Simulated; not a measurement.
# Run report: TaN, single-point calculation

System: TaN (P-6m2, 2 atoms in the cell).
Method: DFT PBE, scalar-relativistic, plane waves, PAW, spin-polarised.

The structure derives from an entry of the Crystallography Open Database. It belongs to a series of runs on one base structure; here: states of the whole zone by energy, transport at constant relaxation time. Figures and captions count atoms from 1; the log counts them from 0 in places.

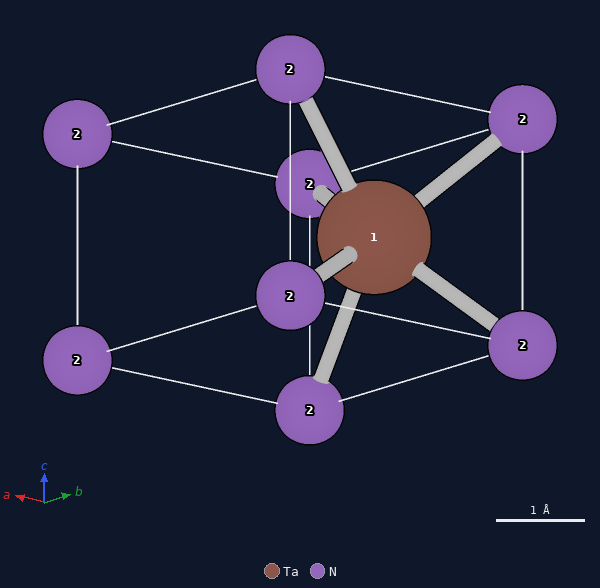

The structure (ball-and-stick view of the cell of the calculation, seen at an oblique angle; atoms are numbered from 1 in the order of the input). An atom can appear more than once, as a periodic image.

Summary:

```tsv
quantity	value
outcome	converged
space group (tolerance 0.01 Å)	P-6m2 (187)
electrons treated	18
free energy	−10318.5253 eV
Fermi energy	20.245 eV
gap on the k-point mesh	none (metallic)
net moment of the cell	0.00 μB
integrated absolute moment	0.00 μB
pressure	4.69 GPa
largest force (length of the vector)	under 0.001 eV/Å
hardware	4 threads of AMD EPYC (Zen 5), 32 GiB of memory available, shared host
wall time	35 s (CPU time 2.2 min)
peak memory	1.1 GiB
```

Remarks:

Warnings of the run: some starting moments were not kept; the state was not tested for a lower one. Spin–orbit coupling is left out, which matters for Ta.

The input:
```yaml
crystal:
  lattice:
    - [2.9380011098, 0.0, 0.0]
    - [-1.4690005549, 2.5443835975, 0.0]
    - [0.0, 0.0, 2.8830022093]
  atoms:
    - { symbol: Ta, position: [0.3333333333, 0.6666666667, 0.5], spin: 0.05 }
    - { symbol: "N", position: [0.0, 0.0, 0.0] }
basis:
  ecutwfc: 420
  ecutrho_ratio: 4
kpoints:
  mp_grid: { grid: [14, 14, 12] }
hamiltonian:
  xc: pbe
scf:
  occupations: { method: gaussian, width: 0.05 }
  lower_state_search: "off"
output:
  forces: true
  stress: true
  eigenvalues: true
  populations: true
  states_by_energy: { minimum_broadening: 0.05 }
magnetization:
  spin_polarized: true
checkpoint:
  read: start.run
  write: ck
  compress: false
  write_wavefunctions: false
  write_every: 100000
```

Command:
```bash
dft run input.yaml --threads 4 --pin off --max-ram 9216MiB --backend cpu --events-out ev --progress --plain --runs-dir out
```

The program's output:
```
Engine: dft, x86_64-unknown-linux-gnu
Pseudopotentials: kind: paw
Pseudopotential: Ta, paw, valence charge 13, recommended cutoff 420 eV (normal), Ta.paw
Pseudopotential: N, paw, valence charge 5, recommended cutoff 420 eV (normal), N.paw
Functional definition: PBE
  parameter kappa = 0.804
  parameter beta = 0.06672455060314922
  exchange = pbe_x(kappa = kappa, mu = beta*pi^2/3)
  correlation = pbe_c(beta = beta)
Crystal: 2 atoms, lattice volume = 21.552 Å³
Basis set: ecut = 420 eV, 405 PW (Γ), exchange–correlation on 40×40×40 points (8 copies of the dense FFT grid, shifted against one another)
Bands: 14, of which v1, the nominal top of the filled ones, is band 9 counted from 1 (8 counted from 0)
Symmetry: 12 space group operations
Space group: P-6m2 (ITA 187), of the structure as read, at distance tolerance 2.8e-5 Å
Magnetic group: BNS 187.209 (UNI 1439), of the structure as read, at distance tolerance 2.8e-5 Å
k-points: 168 of 2352 (time reversal used)
Non-local potential: Ta, projectors of the file, l = 0: 3, l = 1: 2, l = 2: 2, l = 3: 1
Non-local potential: N, projectors of the file, l = 0: 2, l = 1: 2, l = 2: 1
PAW form: soft (Blöchl's): semilocal exchange-correlation on the pseudo side does not see the compensation charge
PAW one-centre angular grid: Ta, 590 points (default); XC on 64 Gauss nodes
PAW one-centre angular grid: N, 110 points (default); XC on 64 Gauss nodes
Initial density: read from a saved state, or passed on in memory by an earlier SCF of this step, an earlier step, the calling program or the single point that the run made first
Starting moments: Σ|m| = 0.05 μB on 1 of 2 sites; this step starts from the density that it was given
Initial wavefunctions: pseudopotential atomic-orbital guess
Functional: x = pbe(κ = 0.804, μ = 0.2195149727645171), c = pbe(β = 0.06672455060314922)
iter 1 solved again at ethr=6.89e-8 eV; its pass at ethr=3.10e-3 eV (dr2=1.24e-5 eV) is discarded
SCF iter   1: F=—  HF=-10318.525258 eV  |F-HF|=—  |Δ(HF+E_count)|=         —  Δρ=2.66e-7 (↑2.42e-7 ↓2.66e-7)  dr2=5.67e-11  dr2_m=1.41e-13  M=-0.000 μB ∫|m|=0.000 μB  β_m=0.30  ethr=6.89e-8  ⟨swp⟩=3.5  Hψ=38033  notcnv=0
eigensolver tolerance schedule: the retry pair's looser diagonalisation over-reported the residual by 218840.89 of it (diagonalisation noise at an unbounded share of the residual, at the tolerance the schedule requests for it); recorded, not acted on — ethr = c·dr2/N_el stays at c = 1.0e-1
preconditioner: auto → none  [insulator: Δε(μ)=0.123 eV  Ē_g=11.976 eV  σ=0.050 eV  W_gap=0.75  n_scr=8 (ndim 8)  ℏωp=25.3 eV  f_vac=0.000  D(μ)=0.03/eV (n_scr^D=0)  ε∞_Penn≈5.5]
SCF iter   2: F=-10318.525258 eV  HF=-10318.525258 eV  |F-HF|=7.28e-11  |Δ(HF+E_count)|=   3.83e-9  Δρ=3.02e-7 (↑3.02e-7 ↓2.80e-7)  dr2=8.26e-11  dr2_m=9.32e-14  M=-0.000 μB ∫|m|=0.000 μB  ethr=1.00e-12  ⟨swp⟩=5.7  Hψ=17919  notcnv=0
WARN: the starting moments were not kept: the SCF closed with an absolute magnetisation of 2.4e-7 μB, where they sum to 0.05 μB in size (1 site). That is at most 0.1 of that sum. Measured as dr2_m measures the in/out step, that magnetisation stands 1.7e-14 eV from none, at or under the dr2_threshold of 1.0e-7 eV: it is no larger than a step whose dr2_m would equal this threshold. The system may hold no moment; this SCF shows only that its start led to no more than that. This SCF took its magnetisation from a saved state (the deck's checkpoint.read, a session's seed or a resume), or from the single point or search that the run made first, and not from the starting moments. Where the run's atoms have moved since that state, how it is taken is a key of its own (checkpoint.density_extrapolation: follow_atoms, where typed, takes the whole of its magnetisation to them with its atoms, but for some exceptions; the density_extrapolation keyword of a session's seed is the same key). To be rid of a resumed run's state, run its deck in a fresh run directory. To be rid of the state of a single point that the run made first, give starting moments in the input or, where a deck that gives them still makes one, type scf.lower_state_search: off. To try another start, run it without that state.
SCF 1 converged in 2 iterations: F = -10318.525258 eV  dr2 = 8.26e-11
  greatest PAW one-centre occupation: 0.999 electrons in one spin orbital (limit 2), on the Ta atom at site 0 (counted from 0), in its partial waves of l = 0
NSCF: frozen V_eff on 8 k-points
SCF converged after 2 iterations
Magnetization: -0.0000 μB (9.0000 up, 9.0000 down)
Absolute magnetization: 0.0000 μB (∫|ρ↑−ρ↓|, with the PAW one-centre terms)
Spin contamination: 0.0000 ħ² per cell (⟨S²⟩ above its minimum at these occupations)
Per-site moments (μB) at R_I (Å): [(3.4055045317329446e-8, 0.9182373176421629), (-6.781976689788436e-8, 0.9182373176421629)]
Free energy (F): -10318.525258 eV
Harris-Foulkes:  -10318.525258 eV  (|F-HF|=7.28e-11)
Internal energy: -10318.525217 eV  (E = F + TS)
E sigma→0 (E₀):  -10318.525237 eV
Entropy (-TS):   -0.000041 eV (-0.021 meV/atom)
Fermi energy:    20.244646 eV
--- Per-component energies (eV) ---
  E_band       = -52.013265
  E_kinetic    = 499.831584
  E_local      = -603.129867  (includes V_loc(G=0)·N_el)
  E_nonlocal   = 59.777580
  E_hartree    = 203.435080
  E_xc         = -280.130988
  E_vxc        = -282.610929  (∫ρ·V_xc dr)
  E_paw        = -8524.286514  (= ΣΔE_a)
  E_vpaw       = -132.752031  (= ΣTr[D̂ρ^β])
  E_aug_tail   = 0.000201  (compensation charges beyond the density's cutoff)
  E_ewald      = -1674.022291
  E_smearing   = -0.000041  (= −TS)
  E_closure    = 0.000000  (closes the sum)
  Σ components = -10318.525258   (vs F -10318.525258, Δ=0.00e0)
--- Forces (eV/Å), atoms counted from 1 ---
  atom   1  Ta     0.00000000     0.00000000     0.00000000
  atom   2  N      0.00000000     0.00000000     0.00000000
  max |Σ_I F_I| component: 5.55e-16 eV/Å
--- Stress (GPa, compression-positive) ---
        4.303495       0.000000      -0.000000
        0.000000       4.303495      -0.000000
       -0.000000      -0.000000       5.449083
  P = ⅓ Tr σ = 4.6854 GPa (46.854 kbar)
--- Band table (eV; the first three rows and the last of 336) ---
  k-point 0 ↑: bands = ["-48.2018", "-14.5477", "-14.2882", "-14.2882", "2.4824", "15.6725", "15.6725", "16.0414", "17.3052", "22.4413", "23.8200", "23.8200", "24.2609", "24.2609"]
  k-point 1 ↑: bands = ["-48.1984", "-14.6144", "-14.2828", "-14.2828", "2.6252", "15.4991", "15.7296", "15.7296", "17.7578", "22.6971", "22.9558", "22.9558", "24.8709", "24.8709"]
  k-point 2 ↑: bands = ["-48.1891", "-14.7930", "-14.2682", "-14.2682", "3.0274", "14.4397", "15.8876", "15.8876", "18.6825", "21.9132", "21.9132", "23.3488", "25.1537", "25.1537"]
  k-point 167 ↓: bands = ["-48.0681", "-15.1779", "-14.9438", "-14.7847", "4.5016", "12.0836", "13.6513", "16.3012", "19.8304", "24.6778", "25.3492", "26.9041", "27.7728", "29.6678"]
--- Löwdin populations: 2 sites ---
  site symbol       q [e]    m [muB]
     0     Ta     12.2278     0.0000
     1      N      5.6846    -0.0000
  spilling = 0.004870 (of n_electrons = 18.000000)
```

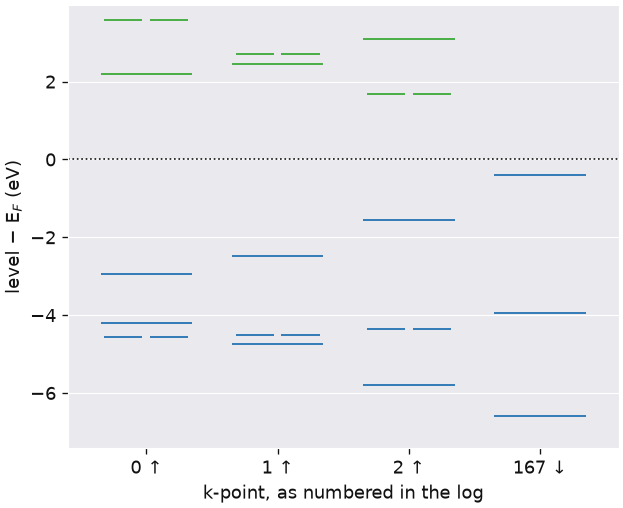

Kohn–Sham levels near the Fermi level (dotted) at the few k-points that the log prints; levels within 0.02 eV of each other stand side by side. The system is metallic on the full mesh.
